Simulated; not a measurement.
# Geometry relaxation of YbIn₂Ni (part 1 of 2)

System: YbIn₂Ni (Cmcm, 8 atoms in the cell).
Method: DFT PBE, scalar-relativistic, plane waves, PAW, no spin polarisation.

The structure derives from an entry of the Crystallography Open Database. Figures and captions count atoms from 1; the log counts them from 0 in places.

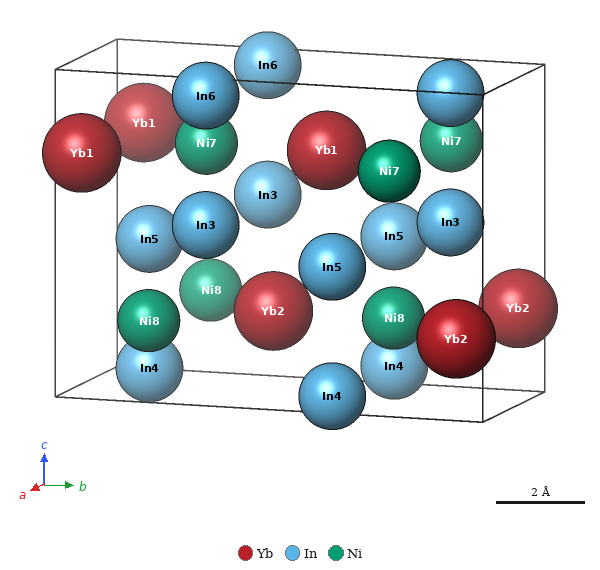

*The input geometry (spheres-only view of the cell 2 times as large as that of the calculation, set on its symmetry axes, seen slightly off an axis; atoms are numbered from 1 in the order of the input). An atom can appear more than once, as a periodic image.*

The input
```yaml
crystal:
  lattice:
    - [2.16050419, -5.18215997, 0.0]
    - [2.16050419, 5.18215997, 0.0]
    - [0.0, 0.0, 7.60618678]
  atoms:
    - { symbol: Yb, position: [0.93779, 0.06221, 0.75] }
    - { symbol: Yb, position: [0.06221, 0.93779, 0.25] }
    - { symbol: In, position: [0.64803, 0.35197, 0.55237] }
    - { symbol: In, position: [0.35197, 0.64803, 0.05237] }
    - { symbol: In, position: [0.35197, 0.64803, 0.44763] }
    - { symbol: In, position: [0.64803, 0.35197, 0.94763] }
    - { symbol: Ni, position: [0.21878, 0.78122, 0.75] }
    - { symbol: Ni, position: [0.78122, 0.21878, 0.25] }
basis:
  ecutwfc: 420
kpoints:
  mp_grid: { grid: [8, 8, 4] }
hamiltonian:
  xc: pbe
scf:
  occupations: { method: gaussian, width: 0.05 }
output:
  forces: true
  stress: true
  eigenvalues: true
relax:
  adjacent_minimum: "off"
  f_tol: 0.005
  max_steps: 80
  cell: { stress_tol: 0.05 }
```

Run on 8 threads of Arm Neoverse V2, 24 GiB of memory available, shared host.

Launched with:
```bash
dft run input.yaml --threads 8 --pin off --max-ram 14336MiB --backend cpu --events-out ev --progress --plain --runs-dir out
```

Output
```
Engine: dft, aarch64-unknown-linux-gnu
Pseudopotentials: kind: paw
Pseudopotential: Yb, paw, valence charge 24, recommended cutoff 420 eV (normal), Yb.paw
Pseudopotential: In, paw, valence charge 13, recommended cutoff 420 eV (normal), In.paw
Pseudopotential: Ni, paw, valence charge 18, recommended cutoff 420 eV (normal), Ni.paw
Functional definition: PBE
  parameter kappa = 0.804
  parameter beta = 0.06672455060314922
  exchange = pbe_x(kappa = kappa, mu = beta*pi^2/3)
  correlation = pbe_c(beta = beta)
Crystal: 8 atoms, lattice volume = 170.319 Å³
Basis set: ecut = 420 eV, 3339 PW (Γ), exchange–correlation on 80×80×108 points (8 copies of the dense FFT grid, shifted against one another)
Bands: 82, of which v1, the nominal top of the filled ones, is band 68 counted from 1 (67 counted from 0)
Symmetry: 8 space group operations
Space group: Cmcm (ITA 63), of the structure as read, at distance tolerance 5.5e-5 Å
k-points: 63 of 256
Non-local potential: Yb, projectors of the file, l = 0: 3, l = 1: 2, l = 2: 2, l = 3: 3
Non-local potential: In, projectors of the file, l = 0: 2, l = 1: 2, l = 2: 2, l = 3: 2
Non-local potential: Ni, projectors of the file, l = 0: 3, l = 1: 2, l = 2: 3, l = 3: 1
PAW form: soft (Blöchl's): semilocal exchange-correlation on the pseudo side does not see the compensation charge
PAW one-centre angular grid: Yb, 590 points (default); XC on 64 Gauss nodes
PAW one-centre angular grid: In, 590 points (default); XC on 64 Gauss nodes
PAW one-centre angular grid: Ni, 590 points (default); XC on 64 Gauss nodes
Initial density: superposition of atomic densities (neutral atoms: chi_scale 0, normalization atom), corrected by the library's trained network
Initial wavefunctions: pseudopotential atomic-orbital guess
Functional: x = pbe(κ = 0.804, μ = 0.2195149727645171), c = pbe(β = 0.06672455060314922)
SCF iter   1: F=—  HF=-61663.942365 eV  |F-HF|=—  |Δ(HF+E_count)|=         —  Δρ=1.09e-2  dr2=2.04e-1  ethr=1.77e-3  ⟨swp⟩=6.0  Hψ=22083  notcnv=0  defer=42
preconditioner: auto → Kerker (q_TF=auto, 2.628 Å⁻¹)  [metal: Δε(μ)=0.006 eV  Ē_g=11.549 eV  σ=0.050 eV  W_gap=0.07  n_scr=54 (ndim 8)  ℏωp=30.6 eV  f_vac=0.000  D(μ)=6.68/eV (n_scr^D=54)]
SCF iter   2: F=—  HF=-61663.925458 eV  |F-HF|=—  |Δ(HF+E_count)|=   1.69e-2  Δρ=4.42e-3  dr2=3.85e-2  ethr=1.50e-4  ⟨swp⟩=2.1  Hψ=9254  notcnv=0  defer=330
SCF iter   3: F=—  HF=-61663.921321 eV  |F-HF|=—  |Δ(HF+E_count)|=   4.14e-3  Δρ=5.48e-4  dr2=1.40e-3  ethr=2.83e-5  ⟨swp⟩=1.3  Hψ=5121  notcnv=0  defer=330
SCF iter   4: F=—  HF=-61663.921231 eV  |F-HF|=—  |Δ(HF+E_count)|=   9.01e-5  Δρ=3.09e-4  dr2=1.59e-4  ethr=1.03e-6  ⟨swp⟩=2.0  Hψ=8793  notcnv=0  defer=330
SCF iter   5: F=—  HF=-61663.921307 eV  |F-HF|=—  |Δ(HF+E_count)|=   7.55e-5  Δρ=2.52e-4  dr2=6.80e-5  ethr=1.17e-7  ⟨swp⟩=2.0  Hψ=8615  notcnv=0  defer=330
SCF iter   6: F=—  HF=-61663.921445 eV  |F-HF|=—  |Δ(HF+E_count)|=   1.38e-4  Δρ=1.03e-4  dr2=2.59e-5  ethr=5.00e-8  ⟨swp⟩=2.0  Hψ=8529  notcnv=0  defer=330
SCF iter   7: F=—  HF=-61663.921437 eV  |F-HF|=—  |Δ(HF+E_count)|=   8.26e-6  Δρ=9.96e-5  dr2=1.66e-5  ethr=1.91e-8  ⟨swp⟩=2.0  Hψ=8721  notcnv=0  defer=330
SCF iter   8: F=—  HF=-61663.921437 eV  |F-HF|=—  |Δ(HF+E_count)|=   3.28e-7  Δρ=2.07e-5  dr2=7.11e-7  ethr=1.22e-8  ⟨swp⟩=1.2  Hψ=4707  notcnv=0  defer=330
SCF iter   9: F=-61663.921436 eV  HF=-61663.921436 eV  |F-HF|=5.39e-8  |Δ(HF+E_count)|=   3.76e-8  Δρ=7.10e-6  dr2=7.39e-8  ethr=7.35e-11  ⟨swp⟩=10.2  Hψ=32977  notcnv=0
SCF 1 converged in 9 iterations: F = -61663.921436 eV  dr2 = 7.39e-8
  greatest PAW one-centre occupation: 1.001 electrons in one spin orbital (limit 2), on the Ni atom at site 7 (counted from 0), in its partial waves of l = 1
relax step   1: F+E_penalty+E_count = -61663.92143641 eV  Δ(F+E_penalty+E_count) = +0.000e0 eV  max|allowed force component| = 7.358e-2 eV/Å  Δτ_max = 0.0000 Å  P = +0.461 GPa  Ω = 170.319 Å³  (9 SCF iters, dr2 threshold 1.00e-7 eV, accepted)
Crystal: 8 atoms, lattice volume = 171.547 Å³
Basis set: ecut = 420 eV, 3347 PW (Γ), exchange–correlation on 80×80×108 points (8 copies of the dense FFT grid, shifted against one another)
Initial density: handed on by an earlier stage of this run
Initial wavefunctions: those handed on with the density
iter 1 solved again at ethr=1.69e-5 eV; its pass at ethr=3.10e-3 eV (dr2=2.31e-2 eV) is discarded
SCF iter   1: F=—  HF=-61663.926601 eV  |F-HF|=—  |Δ(HF+E_count)|=         —  Δρ=3.15e-3  dr2=2.13e-2  ethr=1.69e-5  ⟨swp⟩=3.0  Hψ=30860  notcnv=0
preconditioner: auto → Kerker (q_TF=auto, 2.625 Å⁻¹)  [metal: Δε(μ)=0.009 eV  Ē_g=11.496 eV  σ=0.050 eV  W_gap=0.11  n_scr=54 (ndim 8)  ℏωp=30.5 eV  f_vac=0.000  D(μ)=7.46/eV (n_scr^D=58)]
SCF iter   2: F=—  HF=-61663.925066 eV  |F-HF|=—  |Δ(HF+E_count)|=   1.54e-3  Δρ=1.48e-3  dr2=6.44e-3  ethr=1.57e-5  ⟨swp⟩=1.0  Hψ=5167  notcnv=0
SCF iter   3: F=—  HF=-61663.924448 eV  |F-HF|=—  |Δ(HF+E_count)|=   6.18e-4  Δρ=3.11e-4  dr2=4.33e-4  ethr=4.74e-6  ⟨swp⟩=1.5  Hψ=6104  notcnv=0
SCF iter   4: F=—  HF=-61663.924581 eV  |F-HF|=—  |Δ(HF+E_count)|=   1.33e-4  Δρ=1.63e-4  dr2=4.48e-5  ethr=3.18e-7  ⟨swp⟩=2.1  Hψ=8388  notcnv=0
SCF iter   5: F=—  HF=-61663.924571 eV  |F-HF|=—  |Δ(HF+E_count)|=   9.80e-6  Δρ=4.94e-5  dr2=5.46e-6  ethr=3.30e-8  ⟨swp⟩=2.0  Hψ=9141  notcnv=0
SCF iter   6: F=—  HF=-61663.924570 eV  |F-HF|=—  |Δ(HF+E_count)|=   1.35e-6  Δρ=2.58e-5  dr2=1.45e-6  ethr=5.88e-10  ⟨swp⟩=9.6  Hψ=33476  notcnv=0
SCF iter   7: F=-61663.924569 eV  HF=-61663.924570 eV  |F-HF|=3.33e-7  |Δ(HF+E_count)|=   3.65e-7  Δρ=1.41e-5  dr2=3.95e-7  ethr=5.88e-10  ⟨swp⟩=7.1  Hψ=26660  notcnv=0
SCF 2 converged in 7 iterations: F = -61663.924569 eV  dr2 = 3.95e-7
relax step   2: F+E_penalty+E_count = -61663.92456942 eV  Δ(F+E_penalty+E_count) = -3.133e-3 eV  max|allowed force component| = 8.965e-2 eV/Å  Δτ_max = 0.0257 Å  P = -0.210 GPa  Ω = 171.547 Å³  energy of the carried Pulay correction = -4.098e-4 eV  (7 SCF iters, dr2 threshold 8.00e-7 eV, accepted)
Crystal: 8 atoms, lattice volume = 171.534 Å³
iter 1 solved again at ethr=1.92e-6 eV; its pass at ethr=3.10e-3 eV (dr2=2.61e-3 eV) is discarded
SCF iter   1: F=—  HF=-61663.929387 eV  |F-HF|=—  |Δ(HF+E_count)|=         —  Δρ=1.06e-3  dr2=2.51e-3  ethr=1.92e-6  ⟨swp⟩=3.0  Hψ=23024  notcnv=0
preconditioner: auto → Kerker (q_TF=auto, 2.625 Å⁻¹)  [metal: Δε(μ)=0.010 eV  Ē_g=11.505 eV  σ=0.050 eV  W_gap=0.11  n_scr=54 (ndim 8)  ℏωp=30.5 eV  f_vac=0.000  D(μ)=7.59/eV (n_scr^D=58)]
SCF iter   2: F=—  HF=-61663.929027 eV  |F-HF|=—  |Δ(HF+E_count)|=   3.60e-4  Δρ=5.66e-4  dr2=9.97e-4  ethr=1.84e-6  ⟨swp⟩=1.4  Hψ=5214  notcnv=0
SCF iter   3: F=—  HF=-61663.928846 eV  |F-HF|=—  |Δ(HF+E_count)|=   1.81e-4  Δρ=1.33e-4  dr2=4.23e-5  ethr=7.33e-7  ⟨swp⟩=2.1  Hψ=8959  notcnv=0
SCF iter   4: F=—  HF=-61663.929016 eV  |F-HF|=—  |Δ(HF+E_count)|=   1.70e-4  Δρ=5.57e-5  dr2=1.05e-5  ethr=3.11e-8  ⟨swp⟩=2.4  Hψ=10089  notcnv=0
SCF iter   5: F=—  HF=-61663.929014 eV  |F-HF|=—  |Δ(HF+E_count)|=   2.01e-6  Δρ=2.70e-5  dr2=2.42e-6  ethr=7.75e-9  ⟨swp⟩=2.3  Hψ=8338  notcnv=0
SCF iter   6: F=-61663.929014 eV  HF=-61663.929014 eV  |F-HF|=2.26e-7  |Δ(HF+E_count)|=   2.68e-7  Δρ=1.30e-5  dr2=2.34e-7  ethr=3.69e-10  ⟨swp⟩=7.1  Hψ=33039  notcnv=0
SCF 3 converged in 6 iterations: F = -61663.929014 eV  dr2 = 2.34e-7
relax step   3: F+E_penalty+E_count = -61663.92901364 eV  Δ(F+E_penalty+E_count) = -4.444e-3 eV  max|allowed force component| = 2.231e-2 eV/Å  Δτ_max = 0.0130 Å  P = -0.104 GPa  Ω = 171.534 Å³  energy of the carried Pulay correction = -4.055e-4 eV  (6 SCF iters, dr2 threshold 5.02e-7 eV, accepted)
Crystal: 8 atoms, lattice volume = 171.394 Å³
Basis set: ecut = 420 eV, 3343 PW (Γ), exchange–correlation on 80×80×108 points (8 copies of the dense FFT grid, shifted against one another)
iter 1 solved again at ethr=3.00e-7 eV; its pass at ethr=3.10e-3 eV (dr2=4.07e-4 eV) is discarded
SCF iter   1: F=—  HF=-61663.929874 eV  |F-HF|=—  |Δ(HF+E_count)|=         —  Δρ=3.51e-4  dr2=2.68e-4  ethr=3.00e-7  ⟨swp⟩=3.1  Hψ=26222  notcnv=0
preconditioner: auto → Kerker (q_TF=auto, 2.625 Å⁻¹)  [metal: Δε(μ)=0.011 eV  Ē_g=11.505 eV  σ=0.050 eV  W_gap=0.12  n_scr=54 (ndim 8)  ℏωp=30.5 eV  f_vac=0.000  D(μ)=7.22/eV (n_scr^D=58)]
SCF iter   2: F=—  HF=-61663.929834 eV  |F-HF|=—  |Δ(HF+E_count)|=   3.99e-5  Δρ=2.12e-4  dr2=1.28e-4  ethr=1.97e-7  ⟨swp⟩=1.0  Hψ=5166  notcnv=0
SCF iter   3: F=—  HF=-61663.929977 eV  |F-HF|=—  |Δ(HF+E_count)|=   1.43e-4  Δρ=4.93e-5  dr2=2.52e-6  ethr=9.42e-8  ⟨swp⟩=2.0  Hψ=8738  notcnv=0
SCF iter   4: F=—  HF=-61663.929977 eV  |F-HF|=—  |Δ(HF+E_count)|=   7.26e-7  Δρ=1.88e-5  dr2=7.21e-7  ethr=1.85e-9  ⟨swp⟩=2.1  Hψ=9441  notcnv=0
iter 5 did not close the SCF: its close was put off for the readings that it lacked (scf_convergence_deferred on its scf_iter line)
SCF iter   5: F=-61663.929976 eV  HF=-61663.929976 eV  |F-HF|=1.27e-7  |Δ(HF+E_count)|=   1.82e-7  Δρ=7.82e-6  dr2=1.76e-7  ethr=5.30e-10  ⟨swp⟩=2.4  Hψ=9184  notcnv=0
SCF iter   6: F=-61663.929976 eV  HF=-61663.929976 eV  |F-HF|=1.41e-8  |Δ(HF+E_count)|=   4.65e-8  Δρ=3.05e-6  dr2=2.01e-8  ethr=1.30e-10  ⟨swp⟩=5.8  Hψ=29033  notcnv=0
SCF 4 converged in 6 iterations: F = -61663.929976 eV  dr2 = 2.01e-8
relax step   4: F+E_penalty+E_count = -61663.92997627 eV  Δ(F+E_penalty+E_count) = -9.626e-4 eV  max|allowed force component| = 1.005e-2 eV/Å  Δτ_max = 0.0053 Å  P = -0.021 GPa  Ω = 171.394 Å³  energy of the carried Pulay correction = -3.588e-4 eV  (6 SCF iters, dr2 threshold 2.32e-7 eV, accepted)
Crystal: 8 atoms, lattice volume = 171.387 Å³
Basis set: ecut = 420 eV, 3335 PW (Γ), exchange–correlation on 80×80×108 points (8 copies of the dense FFT grid, shifted against one another)
iter 1 solved again at ethr=9.91e-7 eV; its pass at ethr=3.10e-3 eV (dr2=1.35e-3 eV) is discarded
SCF iter   1: F=—  HF=-61663.930259 eV  |F-HF|=—  |Δ(HF+E_count)|=         —  Δρ=6.76e-4  dr2=1.11e-3  ethr=9.91e-7  ⟨swp⟩=3.1  Hψ=26597  notcnv=0
preconditioner: auto → Kerker (q_TF=auto, 2.625 Å⁻¹)  [metal: Δε(μ)=0.020 eV  Ē_g=11.506 eV  σ=0.050 eV  W_gap=0.22  n_scr=54 (ndim 8)  ℏωp=30.5 eV  f_vac=0.000  D(μ)=6.69/eV (n_scr^D=54)]
SCF iter   2: F=—  HF=-61663.930176 eV  |F-HF|=—  |Δ(HF+E_count)|=   8.31e-5  Δρ=3.35e-4  dr2=3.86e-4  ethr=8.19e-7  ⟨swp⟩=1.0  Hψ=5166  notcnv=0
SCF iter   3: F=—  HF=-61663.930131 eV  |F-HF|=—  |Δ(HF+E_count)|=   4.49e-5  Δρ=9.34e-5  dr2=1.53e-5  ethr=2.84e-7  ⟨swp⟩=2.7  Hψ=8851  notcnv=0
SCF iter   4: F=—  HF=-61663.930303 eV  |F-HF|=—  |Δ(HF+E_count)|=   1.71e-4  Δρ=4.16e-5  dr2=5.52e-6  ethr=1.13e-8  ⟨swp⟩=2.7  Hψ=9651  notcnv=0
SCF iter   5: F=—  HF=-61663.930302 eV  |F-HF|=—  |Δ(HF+E_count)|=   1.03e-6  Δρ=1.48e-5  dr2=7.65e-7  ethr=4.06e-9  ⟨swp⟩=2.7  Hψ=9358  notcnv=0
SCF iter   6: F=—  HF=-61663.930301 eV  |F-HF|=—  |Δ(HF+E_count)|=   1.62e-7  Δρ=8.88e-6  dr2=8.82e-8  ethr=5.63e-10  ⟨swp⟩=2.1  Hψ=9160  notcnv=0
SCF iter   7: F=-61663.930301 eV  HF=-61663.930301 eV  |F-HF|=8.80e-9  |Δ(HF+E_count)|=   3.49e-8  Δρ=2.89e-6  dr2=1.92e-8  ethr=3.62e-11  ⟨swp⟩=8.4  Hψ=31345  notcnv=0
SCF 5 converged in 7 iterations: F = -61663.930301 eV  dr2 = 1.92e-8
relax step   5: F+E_penalty+E_count = -61663.93030144 eV  Δ(F+E_penalty+E_count) = -3.252e-4 eV  max|allowed force component| = 1.137e-2 eV/Å  Δτ_max = 0.0042 Å  P = -0.016 GPa  Ω = 171.387 Å³  energy of the carried Pulay correction = -3.566e-4 eV  (7 SCF iters, dr2 threshold 4.92e-8 eV, accepted)
Crystal: 8 atoms, lattice volume = 171.393 Å³
iter 1 solved again at ethr=1.62e-7 eV; its pass at ethr=3.10e-3 eV (dr2=2.20e-4 eV) is discarded
SCF iter   1: F=—  HF=-61663.930273 eV  |F-HF|=—  |Δ(HF+E_count)|=         —  Δρ=2.81e-4  dr2=1.97e-4  ethr=1.62e-7  ⟨swp⟩=3.0  Hψ=24954  notcnv=0
preconditioner: auto → Kerker (q_TF=auto, 2.625 Å⁻¹)  [metal: Δε(μ)=0.018 eV  Ē_g=11.508 eV  σ=0.050 eV  W_gap=0.20  n_scr=54 (ndim 8)  ℏωp=30.5 eV  f_vac=0.000  D(μ)=6.71/eV (n_scr^D=54)]
SCF iter   2: F=—  HF=-61663.930251 eV  |F-HF|=—  |Δ(HF+E_count)|=   2.21e-5  Δρ=1.61e-4  dr2=8.68e-5  ethr=1.45e-7  ⟨swp⟩=1.0  Hψ=5166  notcnv=0
SCF iter   3: F=—  HF=-61663.930231 eV  |F-HF|=—  |Δ(HF+E_count)|=   1.98e-5  Δρ=4.40e-5  dr2=2.07e-6  ethr=6.38e-8  ⟨swp⟩=2.0  Hψ=8697  notcnv=0
SCF iter   4: F=—  HF=-61663.930417 eV  |F-HF|=—  |Δ(HF+E_count)|=   1.85e-4  Δρ=1.38e-5  dr2=7.37e-7  ethr=1.52e-9  ⟨swp⟩=2.1  Hψ=9454  notcnv=0
SCF iter   5: F=—  HF=-61663.930416 eV  |F-HF|=—  |Δ(HF+E_count)|=   1.45e-7  Δρ=5.96e-6  dr2=1.52e-7  ethr=5.42e-10  ⟨swp⟩=2.2  Hψ=8905  notcnv=0
SCF iter   6: F=—  HF=-61663.930416 eV  |F-HF|=—  |Δ(HF+E_count)|=   3.19e-8  Δρ=3.32e-6  dr2=1.61e-8  ethr=1.12e-10  ⟨swp⟩=2.1  Hψ=8688  notcnv=0
SCF iter   7: F=-61663.930416 eV  HF=-61663.930416 eV  |F-HF|=2.15e-9  |Δ(HF+E_count)|=   4.88e-9  Δρ=1.28e-6  dr2=3.53e-9  ethr=5.94e-12  ⟨swp⟩=8.4  Hψ=30653  notcnv=0
SCF 6 converged in 7 iterations: F = -61663.930416 eV  dr2 = 3.53e-9
relax step   6: F+E_penalty+E_count = -61663.93041636 eV  Δ(F+E_penalty+E_count) = -1.149e-4 eV  max|allowed force component| = 4.699e-4 eV/Å  Δτ_max = 0.0044 Å  P = -0.002 GPa  Ω = 171.393 Å³  energy of the carried Pulay correction = -3.586e-4 eV  (7 SCF iters, dr2 threshold 8.08e-9 eV, accepted)
Initial wavefunctions: pseudopotential atomic-orbital guess (no wavefunctions were taken with the density)
iter 1 solved again at ethr=9.97e-9 eV; its pass at ethr=3.10e-3 eV (dr2=1.36e-5 eV) is discarded
SCF iter   1: F=—  HF=-61663.930299 eV  |F-HF|=—  |Δ(HF+E_count)|=         —  Δρ=1.85e-4  dr2=1.38e-6  ethr=9.97e-9  ⟨swp⟩=5.6  Hψ=42956  notcnv=0
preconditioner: auto → Kerker (q_TF=auto, 2.625 Å⁻¹)  [metal: Δε(μ)=0.018 eV  Ē_g=11.507 eV  σ=0.050 eV  W_gap=0.20  n_scr=54 (ndim 8)  ℏωp=30.5 eV  f_vac=0.000  D(μ)=6.71/eV (n_scr^D=54)]
SCF iter   2: F=—  HF=-61663.930701 eV  |F-HF|=—  |Δ(HF+E_count)|=   4.02e-4  Δρ=9.40e-5  dr2=3.64e-7  ethr=1.01e-9  ⟨swp⟩=1.6  Hψ=5221  notcnv=0
SCF iter   3: F=—  HF=-61663.930777 eV  |F-HF|=—  |Δ(HF+E_count)|=   7.65e-5  Δρ=2.52e-6  dr2=1.09e-8  ethr=2.68e-10  ⟨swp⟩=2.0  Hψ=9050  notcnv=0
SCF iter   4: F=—  HF=-61663.930777 eV  |F-HF|=—  |Δ(HF+E_count)|=   1.15e-9  Δρ=1.01e-6  dr2=1.20e-9  ethr=8.01e-12  ⟨swp⟩=2.6  Hψ=8895  notcnv=0
SCF iter   5: F=—  HF=-61663.930777 eV  |F-HF|=—  |Δ(HF+E_count)|=   2.47e-9  Δρ=4.81e-7  dr2=2.68e-10  ethr=1.00e-12  ⟨swp⟩=2.0  Hψ=9054  notcnv=0
SCF iter   6: F=-61663.930777 eV  HF=-61663.930777 eV  |F-HF|=5.82e-11  |Δ(HF+E_count)|=  3.06e-10  Δρ=1.52e-7  dr2=4.09e-11  ethr=1.00e-12  ⟨swp⟩=6.3  Hψ=24492  notcnv=0
SCF 7 converged in 6 iterations: F = -61663.930777 eV  dr2 = 4.09e-11
relax step   7: F+E_penalty+E_count = -61663.93077746 eV  Δ(F+E_penalty+E_count) = -3.611e-4 eV  max|allowed force component| = 4.798e-4 eV/Å  Δτ_max = 0.0000 Å  P = -0.003 GPa  Ω = 171.393 Å³  stress off target by 7.67e-3 GPa  SCF on the basis re-selected at this cell (its energy is not comparable with the rows above)  (6 SCF iters)
```

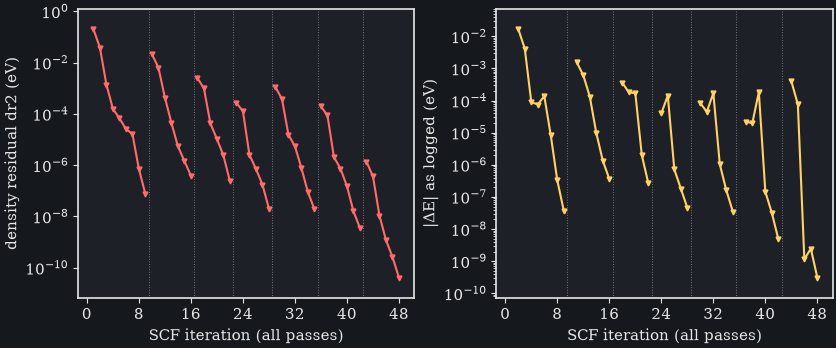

*Convergence of the self-consistent field: density residual dr2 and size of the energy change against the SCF iteration. The dotted lines part the SCF passes of the relaxation: geometry steps, rejected trials and re-solves on a re-selected basis.*

The 7 passes take 6 to 9 iterations each, 48 in all.

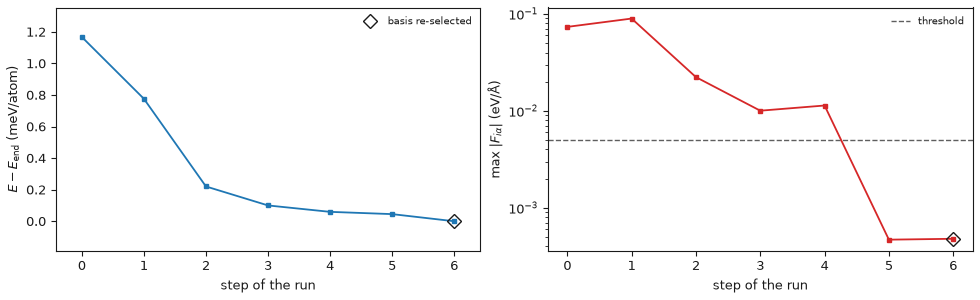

*Progress of the relaxation, step by step (the first geometry is step 0 here and step 1 in the log).*

The PBE cell relaxation behind this (8 atoms in its input) needed 63 s (wall time) on 8 threads of Arm Neoverse V2. The machine was shared with other jobs. The program was a development build.
